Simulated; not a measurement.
**Two runs on WS2**

System: WS2 (Pm, 3 atoms in the cell).
Method of the first run: DFT r2SCAN, scalar-relativistic, plane waves, PAW, no spin polarisation.

The structure derives from a Materials Project entry. Text and figures count atoms from 1; the logs count them from 0 in places.

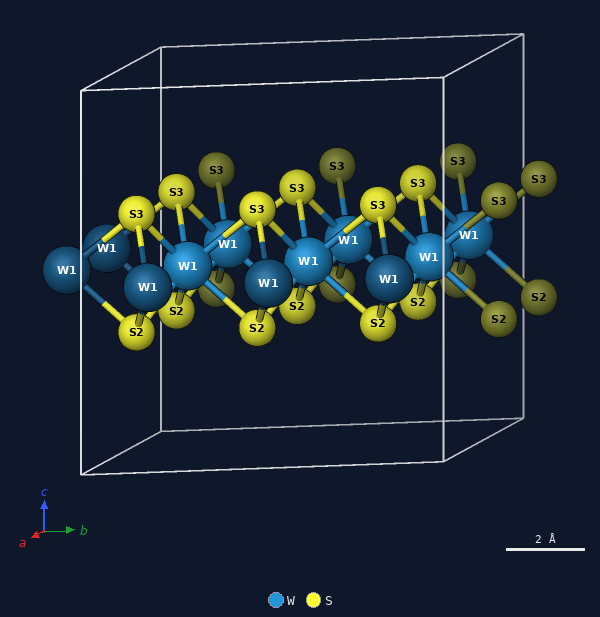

**Figure 1.** The input geometry (ball-and-stick view of the 2 × 3 repeat of the cell, with the vacuum cut short, seen slightly off an axis; neighbours outside the cell are drawn fainter; atoms are numbered from 1 in the order of the input). An atom can appear more than once, as a periodic image. Near neighbours in the periodic cell (some may lie outside the picture): W has 6 S at 2.28 to 2.55 Å; S has 3 W at 2.28 to 2.55 Å.

**Input file, the first run**
```yaml
crystal:
  lattice:
    - [3.1835163552, 0.0, 0.0]
    - [-1.5917581776, 2.7570060369, 0.0]
    - [0.0, 0.0, 16.95057789]
  atoms:
    - { symbol: W, position: [0.3497671212, 0.6666666667, 0.0] }
    - { symbol: S, position: [0.6195489568, 0.3333333333, 0.90799949] }
    - { symbol: S, position: [0.6195489568, 0.3333333333, 0.09200051] }
basis:
  ecutwfc: 500
kpoints:
  mp_grid: { grid: [12, 12, 2] }
hamiltonian:
  xc: r2scan
scf:
  occupations: { method: gaussian, width: 0.05 }
output:
  forces: true
  stress: true
  eigenvalues: true
```

Command:
```bash
dft run input.yaml --threads 2 --pin off --max-ram 5120MiB --backend cpu --events-out ev --progress --plain --runs-dir out
```

Hardware: 2 threads of Intel Xeon (Sapphire Rapids), 192 GiB of memory available, shared host.

**Output, shortened to warnings, some set-up lines, iterations and results (the first run)**
```
Basis set: ecut = 500 eV, 3775 PW (Γ), exchange–correlation on 96×96×500 points (64 copies of the dense FFT grid, shifted against one another)
Symmetry: 2 space group operations
k-points: 148 of 288 (time reversal used)
Initial density: superposition of atomic densities (neutral atoms: chi_scale 0, normalization atom), corrected by the library's trained network
[...]
SCF iter   1: F=—  HF=-12211.100545 eV  |F-HF|=—  |Δ(HF+E_count)|=         —  Δρ=5.14e-3  dr2=3.83e-2  dr2_τ=9.04e-2  ethr=1.77e-3  ⟨swp⟩=9.2  Hψ=18236  notcnv=0
SCF iter   2: F=—  HF=-12211.184623 eV  |F-HF|=—  |Δ(HF+E_count)|=   8.41e-2  Δρ=5.10e-3  dr2=1.09e-1  dr2_τ=6.18e-3  ethr=1.47e-4  ⟨swp⟩=3.8  Hψ=7502  notcnv=0
SCF iter   3: F=—  HF=-12211.169159 eV  |F-HF|=—  |Δ(HF+E_count)|=   1.55e-2  Δρ=2.17e-3  dr2=3.95e-3  dr2_τ=3.64e-4  ethr=1.47e-4  ⟨swp⟩=3.0  Hψ=4623  notcnv=0
SCF iter   4: F=—  HF=-12211.172487 eV  |F-HF|=—  |Δ(HF+E_count)|=   3.33e-3  Δρ=4.89e-4  dr2=4.01e-4  dr2_τ=5.82e-5  ethr=1.52e-5  ⟨swp⟩=2.2  Hψ=4661  notcnv=0
SCF iter   5: F=—  HF=-12211.172514 eV  |F-HF|=—  |Δ(HF+E_count)|=   2.70e-5  Δρ=1.10e-4  dr2=3.30e-5  dr2_τ=1.28e-6  ethr=1.54e-6  ⟨swp⟩=2.9  Hψ=5414  notcnv=0
SCF iter   6: F=—  HF=-12211.172513 eV  |F-HF|=—  |Δ(HF+E_count)|=   8.37e-7  Δρ=2.75e-5  dr2=5.74e-7  dr2_τ=3.95e-8  ethr=1.27e-7  ⟨swp⟩=2.3  Hψ=3702  notcnv=0
SCF iter   7: F=-12211.172514 eV  HF=-12211.172514 eV  |F-HF|=4.14e-8  |Δ(HF+E_count)|=   1.09e-6  Δρ=5.66e-6  dr2=3.06e-8  dr2_τ=4.31e-9  ethr=3.85e-10  ⟨swp⟩=10.0  Hψ=16229 …
SCF 1 converged in 7 iterations: F = -12211.172514 eV  dr2 = 3.06e-8
SCF converged after 7 iterations
Free energy (F): -12211.172514 eV
Harris-Foulkes:  -12211.172514 eV  (|F-HF|=4.14e-8)
Internal energy: -12211.172514 eV  (E = F + TS)
E sigma→0 (E₀):  -12211.172514 eV
Fermi energy:    1.115512 eV
--- Per-component energies (eV) ---
  E_band       = -487.538432
  E_kinetic    = 667.191178
  E_local      = -12409.944297  (includes V_loc(G=0)·N_el)
  E_nonlocal   = 58.014504
  E_hartree    = 5884.227547
  E_xc         = -433.226162
  E_vxc        = -450.114250  (∫ρ·V_xc dr)
  E_paw        = -9812.301909  (= ΣΔE_a)
  E_vpaw       = -143.681875  (= ΣTr[D̂ρ^β])
  E_aug_tail   = -0.000045  (compensation charges beyond the density's cutoff)
  E_vtau       = 22.534826  (kinetic-family band-sum trace: ∫τ·v_τ [+ j·A + Jᵃ·Aᵃ] dr)
  E_ewald      = 3835.674152
  E_core_change = -0.807482  (= ΣΔE_core)
  E_smearing   = -0.000000  (= −TS)
  E_closure    = -0.000000  (closes the sum)
  Σ components = -12211.172514   (vs F -12211.172514, Δ=0.00e0)
--- Forces (eV/Å), atoms counted from 1 ---
  atom   1  W     -4.28553019     0.18738162     0.00000000
  atom   2  S      2.14275898    -0.09369786    -0.49991123
  atom   3  S      2.14275898    -0.09369786     0.49991123
  max |Σ_I F_I| component: 1.41e-5 eV/Å
--- Stress (GPa, compression-positive) ---
        0.564946      -1.463924       0.000000
       -1.463924       0.707554       0.000000
        0.000000       0.000000       1.679069
  P = ⅓ Tr σ = 0.9839 GPa (9.839 kbar)
```

For the second run the input was changed thus:
```diff
-    - { symbol: W, position: [0.3497671212, 0.6666666667, 0.0] }
-    - { symbol: S, position: [0.6195489568, 0.3333333333, 0.90799949] }
-    - { symbol: S, position: [0.6195489568, 0.3333333333, 0.09200051] }
+    - { symbol: W, position: [0.3251164394, 0.6666666667, 0.0] }
+    - { symbol: S, position: [0.6902255216, 0.3333333333, 0.90799949] }
+    - { symbol: S, position: [0.6902255216, 0.3333333333, 0.09200051] }
```

Predict how the results change.

With the same functional and potentials, the second run lies 109.8 meV per atom lower. The gap on the mesh goes from 1.83 to 1.90 eV. The pressure goes from 0.98 to 0.17 GPa. The largest force goes from 4.290 to 2.200 eV/Å. The number of SCF iterations is the same.

**Output, shortened to warnings, some set-up lines, iterations and results (the second run)**
```
Basis set: ecut = 500 eV, 3775 PW (Γ), exchange–correlation on 96×96×500 points (64 copies of the dense FFT grid, shifted against one another)
Symmetry: 2 space group operations
k-points: 148 of 288 (time reversal used)
Initial density: superposition of atomic densities (neutral atoms: chi_scale 0, normalization atom), corrected by the library's trained network
[...]
SCF iter   1: F=—  HF=-12211.430508 eV  |F-HF|=—  |Δ(HF+E_count)|=         —  Δρ=4.99e-3  dr2=3.63e-2  dr2_τ=8.62e-2  ethr=1.77e-3  ⟨swp⟩=9.3  Hψ=18384  notcnv=0
SCF iter   2: F=—  HF=-12211.513039 eV  |F-HF|=—  |Δ(HF+E_count)|=   8.25e-2  Δρ=4.91e-3  dr2=1.02e-1  dr2_τ=6.04e-3  ethr=1.39e-4  ⟨swp⟩=3.7  Hψ=7353  notcnv=0
SCF iter   3: F=—  HF=-12211.498462 eV  |F-HF|=—  |Δ(HF+E_count)|=   1.46e-2  Δρ=2.08e-3  dr2=3.30e-3  dr2_τ=3.21e-4  ethr=1.39e-4  ⟨swp⟩=3.0  Hψ=4553  notcnv=0
SCF iter   4: F=—  HF=-12211.501913 eV  |F-HF|=—  |Δ(HF+E_count)|=   3.45e-3  Δρ=4.99e-4  dr2=4.28e-4  dr2_τ=5.90e-5  ethr=1.27e-5  ⟨swp⟩=2.5  Hψ=5225  notcnv=0
SCF iter   5: F=—  HF=-12211.501966 eV  |F-HF|=—  |Δ(HF+E_count)|=   5.22e-5  Δρ=1.17e-4  dr2=3.56e-5  dr2_τ=1.41e-6  ethr=1.65e-6  ⟨swp⟩=2.9  Hψ=5305  notcnv=0
SCF iter   6: F=—  HF=-12211.501972 eV  |F-HF|=—  |Δ(HF+E_count)|=   6.11e-6  Δρ=2.44e-5  dr2=3.77e-7  dr2_τ=3.58e-8  ethr=1.37e-7  ⟨swp⟩=2.2  Hψ=3514  notcnv=0
SCF iter   7: F=-12211.501973 eV  HF=-12211.501973 eV  |F-HF|=2.56e-8  |Δ(HF+E_count)|=   1.57e-6  Δρ=4.72e-6  dr2=2.47e-8  dr2_τ=3.10e-9  ethr=3.85e-10  ⟨swp⟩=10.0  Hψ=16394 …
SCF 1 converged in 7 iterations: F = -12211.501973 eV  dr2 = 2.47e-8
SCF converged after 7 iterations
Free energy (F): -12211.501973 eV
Harris-Foulkes:  -12211.501973 eV  (|F-HF|=2.56e-8)
Internal energy: -12211.501973 eV  (E = F + TS)
E sigma→0 (E₀):  -12211.501973 eV
Fermi energy:    1.066641 eV
--- Per-component energies (eV) ---
  E_band       = -487.658813
  E_kinetic    = 666.407151
  E_local      = -12405.494975  (includes V_loc(G=0)·N_el)
  E_nonlocal   = 57.775716
  E_hartree    = 5882.314046
  E_xc         = -433.080671
  E_vxc        = -449.894073  (∫ρ·V_xc dr)
  E_paw        = -9812.205433  (= ΣΔE_a)
  E_vpaw       = -143.592775  (= ΣTr[D̂ρ^β])
  E_aug_tail   = -0.000046  (compensation charges beyond the density's cutoff)
  E_vtau       = 22.508184  (kinetic-family band-sum trace: ∫τ·v_τ [+ j·A + Jᵃ·Aᵃ] dr)
  E_ewald      = 3833.589721
  E_core_change = -0.807482  (= ΣΔE_core)
  E_smearing   = -0.000000  (= −TS)
  E_closure    = -0.000000  (closes the sum)
  Σ components = -12211.501973   (vs F -12211.501973, Δ=0.00e0)
--- Forces (eV/Å), atoms counted from 1 ---
  atom   1  W      2.19922918     0.04572947     0.00000000
  atom   2  S     -1.09961170    -0.02286876    -0.10785645
  atom   3  S     -1.09961170    -0.02286876     0.10785645
  max |Σ_I F_I| component: 8.05e-6 eV/Å
--- Stress (GPa, compression-positive) ---
        0.054772       0.700494       0.000000
        0.700494       0.093466       0.000000
        0.000000       0.000000       0.362201
  P = ⅓ Tr σ = 0.1701 GPa (1.701 kbar)
```

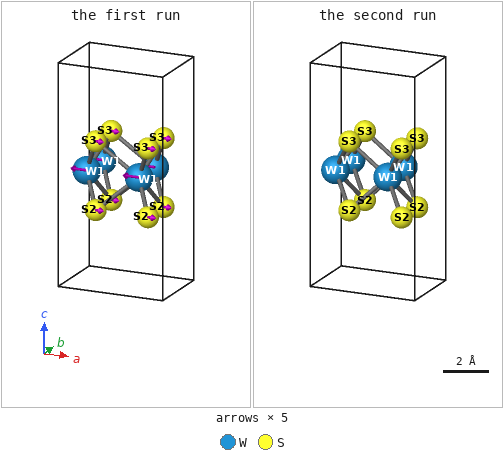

**Figure 2.** The two input geometries at one scale (ball-and-stick view of the 2 × 2 repeat of the cell, with the vacuum cut short, seen slightly off an axis). The pink arrows on the first give the shifts of the atoms relative to the cell, with their mean removed, magnified 5 times. The largest move is that of W1, 0.20 Å. Largest moves by element: W 0.20 Å, S 0.10 Å. (The mean shift of all atoms is removed.) The lattice vectors keep their values. Among the contacts that change: W1–S2 2.549 → 2.345 Å.

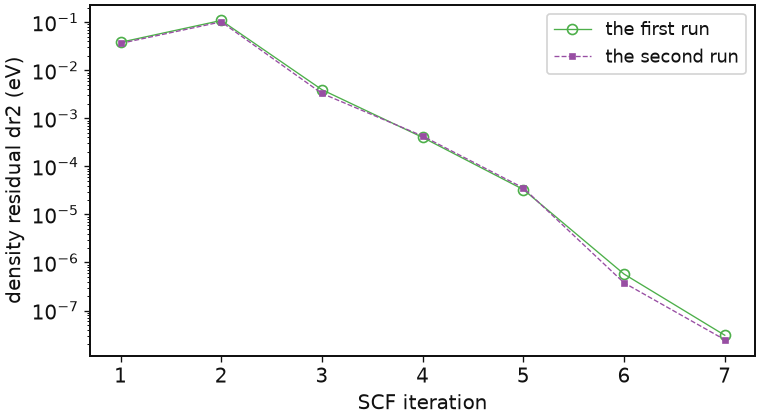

**Figure 3.** Convergence of the two runs: density residual dr2 against the SCF iteration. The first run takes 7 iterations in all, and the second run takes 7.

**The two runs side by side**

```csv
quantity,the first run,the second run
outcome,converged,converged
free energy per atom (eV),−4070.3908,−4070.5007
gap on the mesh (eV),1.83,1.90
pressure (GPa),0.98,0.17
largest force (eV/Å),4.290,2.200
SCF iterations,7,7
irreducible k-points,148,148
plane waves at Γ,3775,3775
wall time (shared host),33 s,28 s
```

For both runs: Spin–orbit coupling is left out, which matters for W.
